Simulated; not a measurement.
# How the atoms sit in Rb₂MgF₄

Rb₂MgF₄ (space group I4/mmm, No. 139); a = 4.051 Å and c = 13.798 Å. This is the relaxed structure, by r²SCAN.

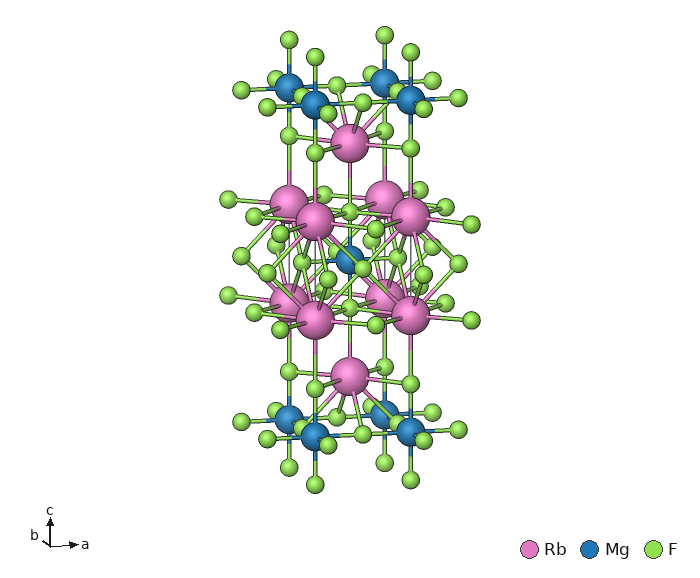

Atoms beyond the cell are drawn where they complete the neighbours of those inside.

Each Rb has nine F neighbours, 2.85–2.88 Å away. Each Mg has six F neighbours, 2.00–2.03 Å away, at the corners of an octahedron. The MgF₆ octahedra share corners with one another. Taken together, the bonds run through the whole crystal in three dimensions.

The conventional cell holds 2 formula units in 226.4 Å³, which makes a density of 3.98 g/cm³. The run says nothing on whether this crystal structure is the stable one.

Measured cost: 1.9 min on 1 thread of Arm Neoverse V2, shared host (cell relaxation, r2SCAN, Rb2MgF4, 7 atoms, k-mesh 9×9×9, cutoff 500 eV).
